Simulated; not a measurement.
Consider GaIr (Pm-3m), space group Pm-3m.

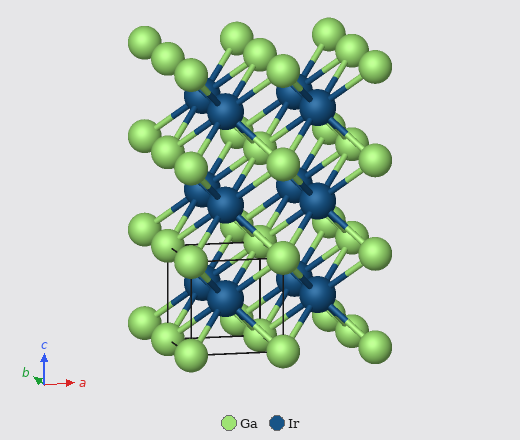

The structure (gallium green, iridium blue). 2×2×3 cells are drawn. Some periodic images of atoms are drawn too.

```cif
data_structure
_symmetry_space_group_name_H-M 'P 1'
_symmetry_Int_Tables_number 1
_cell_length_a 3.0204
_cell_length_b 3.0204
_cell_length_c 3.0204
_cell_angle_alpha 90.000
_cell_angle_beta 90.000
_cell_angle_gamma 90.000
_cell_volume 27.56
loop_
_atom_site_label
_atom_site_type_symbol
_atom_site_fract_x
_atom_site_fract_y
_atom_site_fract_z
_atom_site_occupancy
Ga1 Ga 0.00000 0.00000 0.00000 1
Ir2 Ir 0.50000 0.50000 0.50000 1
```

Computed with an electronic-structure code: DFT PBEsol, scalar-relativistic, plane waves, norm-conserving pseudopotentials. Settings: cutoff 1088.46 eV, 12×12×12 k-mesh, 4×4×4 q-mesh, Methfessel-Paxton occupations, smearing width 0.15 eV. With no gap, or one that is small against the smearing, the frequencies hang on the k mesh and the smearing, most of all near Kohn anomalies. Spin-orbit coupling is left out, which can matter for the heavy elements here.

Phonopy on the run's constants, 19x19x19 mesh, Gaussian sigma 2.1 cm-1. Interpolated from a 4×4×4 q mesh.

**Question.** Give the partial phonon density of states against wavenumber at this level of theory.

The top quarter of the spectrum is 84 % motion of Ga, the lightest element. Distinct peaks of the partial phonon density of states (Ga) stand at 117, 176, 192 and 219 cm⁻¹; the one at 219 cm⁻¹ is strongest.

The partial phonon density of states has structure finer than the step of the table below, so its rows give means over 20 cm⁻¹, whole bins alone (the curve runs from -10 to 279 cm⁻¹). Peaks (cm⁻¹: height): Ga 117.4: 0.0130, 175.6: 0.0405, 192.0: 0.0293, 219.2: 0.0469; Ir 99.2: 0.0521, 119.2: 0.0553, 222.9: 0.0095.

Table of partial phonon density of states by wavenumber; means over each step; values in 1/cm⁻¹/cell:

| wavenumber (cm⁻¹) | Ga | Ir |
| --- | --- | --- |
| 0 | 6.8e-6 | 2.3e-5 |
| 20 | 1.6e-4 | 4.7e-4 |
| 40 | 5.8e-4 | 0.00205 |
| 60 | 0.00141 | 0.00664 |
| 80 | 0.00332 | 0.0268 |
| 100 | 0.00508 | 0.0426 |
| 120 | 0.00879 | 0.0415 |
| 140 | 0.00188 | 0.00845 |
| 160 | 0.0154 | 0.00105 |
| 180 | 0.0324 | 0.00492 |
| 200 | 0.0280 | 0.00677 |
| 220 | 0.0412 | 0.00809 |
| 240 | 0.00981 | 6.1e-4 |
| 260 | 0.00193 | 3.0e-5 |

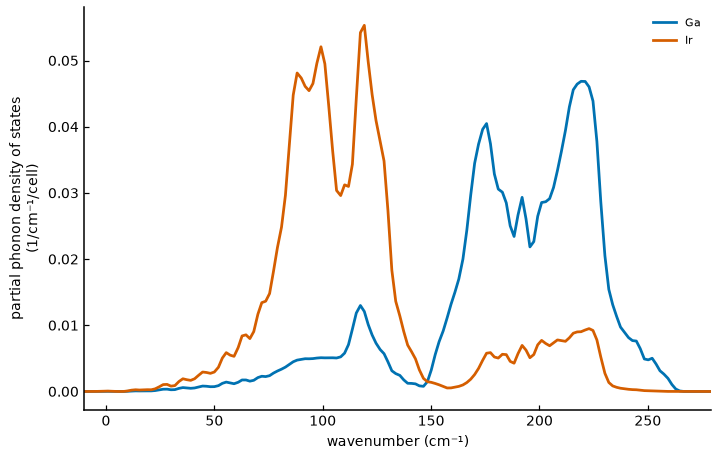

Partial phonon density of states against wavenumber.

Cost of the run (DFPT phonons, PBEsol, GaIr, 2 atoms, k-mesh 12×12×12, cutoff 1088.5 eV, q-mesh 4×4×4): 14 min of wall time on 4 threads of AMD EPYC 7R43 (Zen 3), shared host.

[Logs are printed without paths, hosts, clocks, repeated set-up lines and the standing remarks that a program may print on its own settings, such as how far it seeks lower states.]

[Hosts, paths, dates, database ids (printed as entryN), source tags and the programs' standing remarks are cut or masked in the printed files.]
